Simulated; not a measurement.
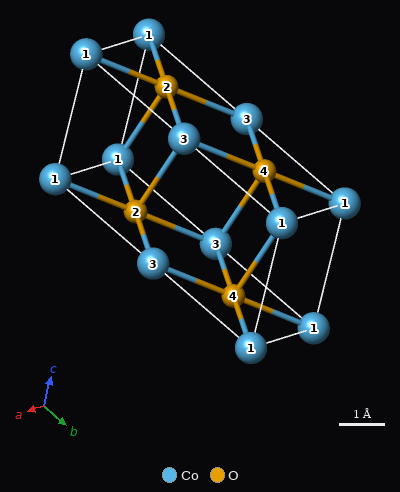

The structure (ball-and-stick view of the cell of the calculation, seen slightly off an axis; atoms are numbered from 1 in the order of the input). An atom can appear more than once, as a periodic image. Near neighbours in the periodic cell (some may lie outside the picture): Co has 6 O at 2.11 to 2.13 Å; O has 6 Co at 2.11 to 2.13 Å.

**Single-point calculation, with input and output: CoO (part 1 of 2)**

CoO (4 atoms in the cell), computed with DFT LDA+U, scalar-relativistic, plane waves, PAW, Ueff = 4.3 eV on Co d, spin-polarised.

The structure derives from an entry of the Crystallography Open Database. It belongs to a series of runs on one base structure; here: coarse mesh, to find the state of the open shells. Figures and captions count atoms from 1; the log counts them from 0 in places.

**Log**
```
Co: projections on atomic orbitals take those of the free atom [Ne] 3s2 3p6 3d7 4s2, of charge +0.00 (hamiltonian.pseudopotentials.projection_atoms); the dataset's partial waves leave at most 1.4e-6 of an orbital's norm unspanned inside its sphere
O: projections on atomic orbitals take those of the free atom [He] 2s2 2p4, of charge +0.00 (hamiltonian.pseudopotentials.projection_atoms); the dataset's partial waves leave at most 1.9e-8 of an orbital's norm unspanned inside its sphere
Engine: dft, x86_64-unknown-linux-gnu
Pseudopotentials: kind: paw
Pseudopotential: Co, paw, valence charge 17, recommended cutoff 420 eV (normal), Co.paw
Pseudopotential: O, paw, valence charge 6, recommended cutoff 420 eV (normal), O.paw
Functional definition: SPW92
  exchange = slater_x
  correlation = pw_c
Crystal: 4 atoms, lattice volume = 38.336 Å³
Basis set: ecut = 420 eV, 711 PW (Γ)
Bands: 32, of which v1, the nominal top of the filled ones, is band 23 counted from 1 (22 counted from 0)
Symmetry: 4 space group operations
Space group: C2/m (ITA 12), of the structure as read, at distance tolerance 3.4e-5 Å
Magnetic group: BNS 12.63 (UNI 70), of the structure as read, at distance tolerance 3.4e-5 Å
k-points: 68 of 216
Non-local potential: Co, projectors of the file, l = 0: 3, l = 1: 2, l = 2: 3, l = 3: 1
Non-local potential: O, projectors of the file, l = 0: 2, l = 1: 2, l = 2: 1
PAW form: soft (Blöchl's): semilocal exchange-correlation on the pseudo side does not see the compensation charge
PAW frozen core: Co, regenerated for the run's functional, and the local potential with it (the file was generated under x = pbe(κ = 0.804, μ = 0.2195149727645171), c = pbe(β = 0.06672455060314922))
PAW frozen core: O, regenerated for the run's functional, and the local potential with it (the file was generated under x = pbe(κ = 0.804, μ = 0.2195149727645171), c = pbe(β = 0.06672455060314922))
PAW one-centre angular grid: Co, 590 points (default); XC on 64 Gauss nodes
PAW one-centre angular grid: O, 110 points (default); XC on 64 Gauss nodes
Initial density: superposition of atomic densities (chi_scale 0.1, normalization cell, long waves kept (reshape's long-wave potential 0.00 eV rms))
Starting moments: Σ|m| = 6 μB on 2 of 4 sites
Starting magnetic order: antiferromagnet; a translation exchanges its spin sublattices: spin-degenerate at every k-point
Initial wavefunctions: pseudopotential atomic-orbital guess
Functional: x = slater, c = lda
the translation (0, 0.5, 0) carries every atom to within crystal.symmetry.tolerance of an atom of its element with the starting moment reversed, but both spin channels are solved: the dense FFT box has an odd point count along it
SCF iter   1: F=—  HF=-11231.456662 eV  |F-HF|=—  |Δ(HF+E_count)|=         —  Δρ=2.45e-1 (↑2.45e-1 ↓2.45e-1)  dr2=5.42e1  dr2_m=6.03e0  M=0.000 μB ∫|m|=3.038 μB  β_m=0.30  ethr=3.10e-3  ⟨swp⟩=5.4  Hψ=15942  notcnv=0  defer=58
preconditioner: auto → Kerker (q_TF=auto, 2.812 Å⁻¹)  [metal: Δε(μ)=0.005 eV  Ē_g=13.155 eV  σ=0.050 eV  W_gap=0.06  n_scr=16 (ndim 8)  ℏωp=32.8 eV  f_vac=0.000  D(μ)=6.25/eV (n_scr^D=110)]
spin=Collinear: Kerker preconditioning applied to the charge; magnetization (m = ρ↑ − ρ↓) channel mixes plain (no charge-response kernel on spin).
SCF iter   2: F=—  HF=-11227.846362 eV  |F-HF|=—  |Δ(HF+E_count)|=    3.61e0  Δρ=7.39e-2 (↑7.39e-2 ↓7.39e-2)  dr2=2.14e0  dr2_m=6.39e-1  M=0.000 μB ∫|m|=5.302 μB  β_m=1.00  ethr=3.10e-3  ⟨swp⟩=3.0  Hψ=9932  notcnv=0  defer=512
SCF iter   3: F=—  HF=-11227.756089 eV  |F-HF|=—  |Δ(HF+E_count)|=   9.03e-2  Δρ=3.23e-2 (↑3.23e-2 ↓3.23e-2)  dr2=5.18e-1  dr2_m=4.37e-3  M=-0.000 μB ∫|m|=5.277 μB  β_m=1.00  ethr=3.10e-3  ⟨swp⟩=2.4  Hψ=7592  notcnv=0  defer=470
SCF iter   4: F=—  HF=-11228.248323 eV  |F-HF|=—  |Δ(HF+E_count)|=   4.92e-1  Δρ=2.34e-2 (↑2.34e-2 ↓2.32e-2)  dr2=4.63e-1  dr2_m=2.84e-2  M=0.002 μB ∫|m|=5.132 μB  β_m=0.30  ethr=1.13e-3  ⟨swp⟩=3.0  Hψ=8291  notcnv=0  defer=474
Mixer restart at iter 4: flushing history
spin-set hold released at iteration 4 (site moments contracting): the magnetisation degrees of freedom join the quasi-Newton model from the next iteration; the mixer history was flushed
SCF iter   5: F=—  HF=-11228.410348 eV  |F-HF|=—  |Δ(HF+E_count)|=   1.62e-1  Δρ=1.95e-2 (↑1.95e-2 ↓1.92e-2)  dr2=6.67e-2  dr2_m=6.09e-2  M=-0.006 μB ∫|m|=5.274 μB  β_m=0.55  ethr=1.01e-3  ⟨swp⟩=2.6  Hψ=7875  notcnv=0  defer=470
SCF iter   6: F=—  HF=-11228.861342 eV  |F-HF|=—  |Δ(HF+E_count)|=   4.51e-1  Δρ=2.31e-2 (↑2.10e-2 ↓2.31e-2)  dr2=1.25e-1  dr2_m=7.79e-2  M=0.033 μB ∫|m|=5.342 μB  β_m=0.77  ethr=1.45e-4  ⟨swp⟩=2.1  Hψ=5949  notcnv=0  defer=470
SCF iter   7: F=—  HF=-11229.629977 eV  |F-HF|=—  |Δ(HF+E_count)|=   7.69e-1  Δρ=3.29e-2 (↑3.29e-2 ↓3.14e-2)  dr2=2.42e-1  dr2_m=1.67e-1  M=-0.000 μB ∫|m|=5.400 μB  β_m=0.89  ethr=1.45e-4  ⟨swp⟩=2.0  Hψ=9020  notcnv=0  defer=472
SCF iter   8: F=—  HF=-11230.102578 eV  |F-HF|=—  |Δ(HF+E_count)|=   4.73e-1  Δρ=2.35e-2 (↑2.14e-2 ↓2.35e-2)  dr2=2.04e-1  dr2_m=6.64e-2  M=0.000 μB ∫|m|=5.435 μB  β_m=0.28  ethr=1.45e-4  ⟨swp⟩=2.5  Hψ=8039  notcnv=0  defer=485
SCF iter   9: F=—  HF=-11230.230917 eV  |F-HF|=—  |Δ(HF+E_count)|=   1.28e-1  Δρ=1.48e-2 (↑1.24e-2 ↓1.48e-2)  dr2=4.68e-2  dr2_m=2.95e-2  M=0.000 μB ∫|m|=5.400 μB  β_m=0.35  ethr=1.45e-4  ⟨swp⟩=2.5  Hψ=8231  notcnv=0  defer=525
SCF iter  10: F=—  HF=-11230.307779 eV  |F-HF|=—  |Δ(HF+E_count)|=   7.69e-2  Δρ=1.60e-2 (↑1.44e-2 ↓1.60e-2)  dr2=4.36e-2  dr2_m=4.10e-2  M=0.000 μB ∫|m|=5.423 μB  β_m=0.64  ethr=1.02e-4  ⟨swp⟩=2.0  Hψ=7914  notcnv=0  defer=529
SCF iter  11: F=—  HF=-11230.384761 eV  |F-HF|=—  |Δ(HF+E_count)|=   7.70e-2  Δρ=7.90e-3 (↑6.86e-3 ↓7.90e-3)  dr2=1.31e-2  dr2_m=8.88e-3  M=0.000 μB ∫|m|=5.428 μB  β_m=0.82  ethr=9.48e-5  ⟨swp⟩=2.0  Hψ=5870  notcnv=0  defer=528
SCF iter  12: F=—  HF=-11230.387117 eV  |F-HF|=—  |Δ(HF+E_count)|=   2.36e-3  Δρ=4.32e-3 (↑4.19e-3 ↓4.32e-3)  dr2=3.32e-3  dr2_m=3.12e-3  M=0.000 μB ∫|m|=5.426 μB  β_m=0.91  ethr=2.85e-5  ⟨swp⟩=2.0  Hψ=7791  notcnv=0  defer=528
SCF iter  13: F=—  HF=-11230.390430 eV  |F-HF|=—  |Δ(HF+E_count)|=   3.31e-3  Δρ=4.67e-3 (↑4.57e-3 ↓4.67e-3)  dr2=4.47e-3  dr2_m=3.58e-3  M=0.000 μB ∫|m|=5.428 μB  β_m=0.96  ethr=7.21e-6  ⟨swp⟩=1.9  Hψ=6098  notcnv=0  defer=528
SCF iter  14: F=—  HF=-11230.399628 eV  |F-HF|=—  |Δ(HF+E_count)|=   9.20e-3  Δρ=3.35e-3 (↑3.35e-3 ↓3.34e-3)  dr2=1.82e-3  dr2_m=1.94e-3  M=0.000 μB ∫|m|=5.430 μB  β_m=0.98  ethr=7.21e-6  ⟨swp⟩=2.1  Hψ=5680  notcnv=0  defer=528
SCF iter  15: F=—  HF=-11230.407707 eV  |F-HF|=—  |Δ(HF+E_count)|=   8.08e-3  Δρ=1.01e-3 (↑9.74e-4 ↓1.01e-3)  dr2=2.57e-4  dr2_m=1.43e-4  M=0.000 μB ∫|m|=5.432 μB  β_m=0.99  ethr=3.97e-6  ⟨swp⟩=2.0  Hψ=7183  notcnv=0  defer=528
SCF iter  16: F=—  HF=-11230.409833 eV  |F-HF|=—  |Δ(HF+E_count)|=   2.13e-3  Δρ=1.03e-3 (↑9.66e-4 ↓1.03e-3)  dr2=5.90e-4  dr2_m=5.81e-5  M=0.000 μB ∫|m|=5.432 μB  β_m=0.94  ethr=5.60e-7  ⟨swp⟩=2.0  Hψ=7420  notcnv=0  defer=528
SCF iter  17: F=—  HF=-11230.411431 eV  |F-HF|=—  |Δ(HF+E_count)|=   1.60e-3  Δρ=6.26e-4 (↑6.11e-4 ↓6.26e-4)  dr2=1.99e-4  dr2_m=2.42e-5  M=0.000 μB ∫|m|=5.432 μB  β_m=0.40  ethr=5.60e-7  ⟨swp⟩=2.1  Hψ=7360  notcnv=0  defer=528
SCF iter  18: F=—  HF=-11230.412504 eV  |F-HF|=—  |Δ(HF+E_count)|=   1.07e-3  Δρ=3.42e-4 (↑3.21e-4 ↓3.42e-4)  dr2=2.29e-5  dr2_m=1.69e-5  M=0.000 μB ∫|m|=5.433 μB  β_m=0.98  ethr=4.33e-7  ⟨swp⟩=2.0  Hψ=7256  notcnv=0  defer=528
SCF iter  19: F=—  HF=-11230.413545 eV  |F-HF|=—  |Δ(HF+E_count)|=   1.04e-3  Δρ=3.12e-4 (↑2.92e-4 ↓3.12e-4)  dr2=1.55e-5  dr2_m=1.49e-5  M=0.000 μB ∫|m|=5.434 μB  β_m=0.99  ethr=4.97e-8  ⟨swp⟩=2.9  Hψ=7916  notcnv=0  defer=528
SCF iter  20: F=—  HF=-11230.414371 eV  |F-HF|=—  |Δ(HF+E_count)|=   8.25e-4  Δρ=2.45e-4 (↑2.43e-4 ↓2.45e-4)  dr2=1.58e-5  dr2_m=8.95e-6  M=0.000 μB ∫|m|=5.434 μB  β_m=0.73  ethr=3.37e-8  ⟨swp⟩=2.9  Hψ=8083  notcnv=0  defer=528
SCF iter  21: F=—  HF=-11230.414786 eV  |F-HF|=—  |Δ(HF+E_count)|=   4.15e-4  Δρ=2.32e-4 (↑2.06e-4 ↓2.32e-4)  dr2=3.37e-5  dr2_m=2.93e-6  M=0.000 μB ∫|m|=5.434 μB  β_m=0.86  ethr=3.37e-8  ⟨swp⟩=3.0  Hψ=8440  notcnv=0  defer=528
SCF iter  22: F=—  HF=-11230.414804 eV  |F-HF|=—  |Δ(HF+E_count)|=   1.79e-5  Δρ=1.80e-4 (↑1.80e-4 ↓1.80e-4)  dr2=1.30e-5  dr2_m=3.55e-6  M=0.000 μB ∫|m|=5.434 μB  β_m=0.93  ethr=3.37e-8  ⟨swp⟩=2.1  Hψ=7083  notcnv=0  defer=528
SCF iter  23: F=—  HF=-11230.414771 eV  |F-HF|=—  |Δ(HF+E_count)|=   3.35e-5  Δρ=2.35e-4 (↑2.35e-4 ↓2.30e-4)  dr2=9.10e-6  dr2_m=9.36e-6  M=0.000 μB ∫|m|=5.434 μB  β_m=0.72  ethr=2.83e-8  ⟨swp⟩=2.0  Hψ=7000  notcnv=0  defer=528
SCF iter  24: F=—  HF=-11230.414808 eV  |F-HF|=—  |Δ(HF+E_count)|=   3.74e-5  Δρ=8.89e-5 (↑8.89e-5 ↓8.88e-5)  dr2=1.50e-6  dr2_m=1.30e-6  M=0.000 μB ∫|m|=5.434 μB  β_m=0.86  ethr=1.98e-8  ⟨swp⟩=2.0  Hψ=6921  notcnv=0  defer=528
SCF iter  25: F=—  HF=-11230.414813 eV  |F-HF|=—  |Δ(HF+E_count)|=   4.36e-6  Δρ=3.83e-5 (↑3.83e-5 ↓3.73e-5)  dr2=3.90e-7  dr2_m=2.15e-7  M=0.000 μB ∫|m|=5.434 μB  β_m=0.93  ethr=3.26e-9  ⟨swp⟩=2.0  Hψ=6951  notcnv=0  defer=528
SCF iter  26: F=—  HF=-11230.414813 eV  |F-HF|=—  |Δ(HF+E_count)|=   5.74e-7  Δρ=1.59e-5 (↑1.59e-5 ↓1.46e-5)  dr2=1.09e-7  dr2_m=2.01e-8  M=0.000 μB ∫|m|=5.434 μB  β_m=0.84  ethr=8.47e-10  ⟨swp⟩=2.0  Hψ=6944  notcnv=0  defer=528
SCF iter  27: F=-11230.414813 eV  HF=-11230.414813 eV  |F-HF|=3.27e-9  |Δ(HF+E_count)|=   5.21e-8  Δρ=4.88e-6 (↑4.88e-6 ↓4.70e-6)  dr2=1.27e-8  dr2_m=2.82e-9  M=0.000 μB ∫|m|=5.434 μB  ethr=2.17e-10  ⟨swp⟩=9.5  Hψ=19053  notcnv=0
SCF 1 converged in 27 iterations: F = -11230.414813 eV  dr2 = 1.27e-8
  greatest PAW one-centre occupation: 1.005 electrons in one spin orbital (limit 2), on the Co atom at site 2 (counted from 0), in its partial waves of l = 1
Initial density: read from a saved state, or passed on in memory by an earlier SCF of this step, an earlier step, the calling program or the single point that the run made first
Starting moments: Σ|m| = 6 μB on 2 of 4 sites; this step starts from the density that it was given
Initial wavefunctions: those read from a saved state, or passed on in memory by an earlier step or the calling program
the translation (0, 0.5, 0) carries every atom to within crystal.symmetry.tolerance of an atom of its element with the starting moment reversed, but both spin channels are solved: the run starts from a saved state that isn't shown to keep it, or this solve from the single point that its walk made first
iter 1 solved again at ethr=2.77e-11 eV; its pass at ethr=2.17e-6 eV (dr2=1.27e-8 eV) is discarded
```

Run time: the LDA+U single point behind this (4 atoms in its input) took 17 s (wall time) on 4 threads of Intel Xeon 6975P-C (Granite Rapids), with a peak memory of 1.1 GiB. Launch command: `dft run input.yaml --threads 4 --pin off --max-ram 9216MiB --backend cpu --events-out ev --progress --plain --runs-dir out`. The host was shared, so the time is rough. The program was a development build.
